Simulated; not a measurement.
System: Ta2CoO6, space group P4_2/mnm.

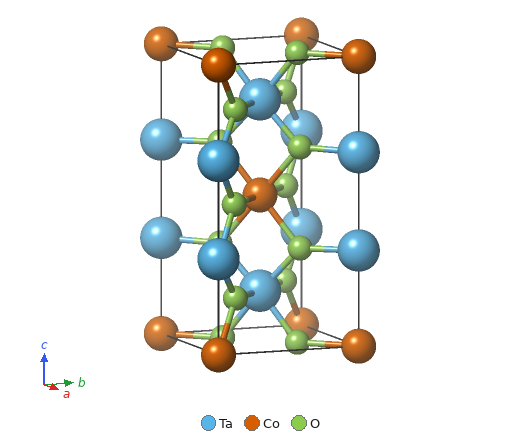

The structure (tantalum blue, cobalt orange, oxygen green). Some periodic images of atoms are drawn too.

The structure is tetragonal, space group P4_2/mnm (No. 136). Conventional cell: a = 4.736 Å, b = 4.736 Å, c = 9.171 Å, α = 90.00°, β = 90.00°, γ = 90.00°. Ta has 6 O at 1.97 to 2.01 Å nearest. Nearest to Co lie 6 O at 2.08 to 2.10 Å. Nearest to O lie 2 Ta at 2.01 Å and 1 Co at 2.08 Å. O has 2 Ta at 1.97 to 1.99 Å and 1 Co at 2.10 Å nearest. Farther neighbours and most contacts between anions are not listed.

```
Ta Co O
1.0
     4.73580    0.00000    0.00000
     0.00000    4.73580    0.00000
     0.00000    0.00000    9.17080
Ta Co O
4 2 12
Direct
  0.00000 0.00000 0.33040
  0.50000 0.50000 0.83040
  0.50000 0.50000 0.16960
  0.00000 0.00000 0.66960
  0.00000 0.00000 0.00000
  0.50000 0.50000 0.50000
  0.31090 0.31090 0.00000
  0.18910 0.81090 0.50000
  0.68910 0.68910 0.00000
  0.81090 0.18910 0.50000
  0.29670 0.29670 0.32550
  0.20330 0.79670 0.82550
  0.70330 0.70330 0.32550
  0.79670 0.20330 0.82550
  0.79670 0.20330 0.17450
  0.70330 0.70330 0.67450
  0.20330 0.79670 0.17450
  0.29670 0.29670 0.67450
```

Level of theory: PBEsol with U = 3.5 eV on Co d; plane-wave spin-polarised DFT, collinear, default PAW files, self-consistent single point. Run with cutoff 420 eV, 8×8×4 k-mesh, Fermi-Dirac occupations, smearing width 0.1 eV, search for lower states off, initial order antiferro +-, supercell matrix ([1, 0, 0], [0, 1, 0], [0, 0, 1]), start orbitals matrices of the lowest run so far, PAW set soft 2, starting moments on Co, summing to 0 μB. Functional: PBEsol with U = 3.5 eV on Co d. The cell is a database entry; whether it is the phase that this substance takes at low temperature was not checked, so the results belong to this structure alone. The program's own search for lower states was off in the run that this rests on.

Q: Give the site moment at this level of theory.

Opposed moments of equal size cancel, so the cell has no net moment. Symmetry leaves 4 kinds of site among the 18 atoms, and equivalent atoms carry values of equal size. Of the site moment by atom, the largest in size is 2.56 μB, on Co5.

Site moment by atom:

| atom | site moment (μB) |
| --- | --- |
| Ta1 | -0.01 |
| Ta2 | 0.01 |
| Ta3 | 0.01 |
| Ta4 | -0.01 |
| Co5 | 2.56 |
| Co6 | -2.56 |
| O7 | 0.03 |
| O8 | -0.03 |
| O9 | 0.03 |
| O10 | -0.03 |
| O11 | -0.03 |
| O12 | 0.03 |
| O13 | -0.03 |
| O14 | 0.03 |
| O15 | 0.03 |
| O16 | -0.03 |
| O17 | 0.03 |
| O18 | -0.03 |

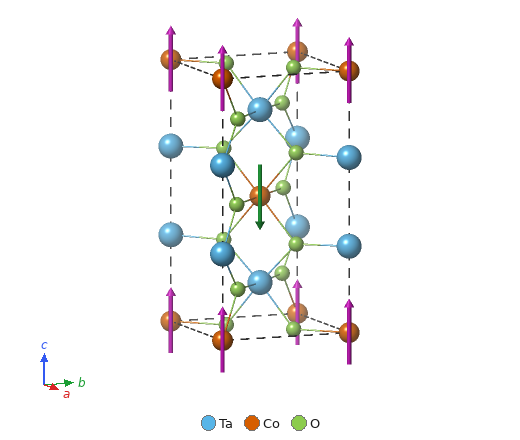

Site moment as arrows, the longest 2.56 μB. Up and down stand for the sign. Arrows give size and sign along the axis of quantisation, drawn up and down the page. The two directions have two colours.

Measured cost: 3.3 s on 1 × NVIDIA GB200 (shared by up to 2 runs) with 32 threads of Arm Neoverse V2, shared host (SCF, PBEsol+U, spin-polarised, Ta2CoO6, 18 atoms, k-mesh 8×8×4, cutoff 420 eV).

[Logs and program files are shortened in this print: banners, set-up blocks, solver, clock and traceback lines can be left out without a mark of their own.]

[Logs are printed without paths, hosts, clocks, repeated set-up lines and the standing remarks that a program may print on its own settings, such as how far it seeks lower states.]

[Hosts, paths, dates, database ids (printed as entryN), source tags and the programs' standing remarks are cut or masked in the printed files.]

[Where a cell is said to come from a database of computed structures, the database is the Materials Project.]
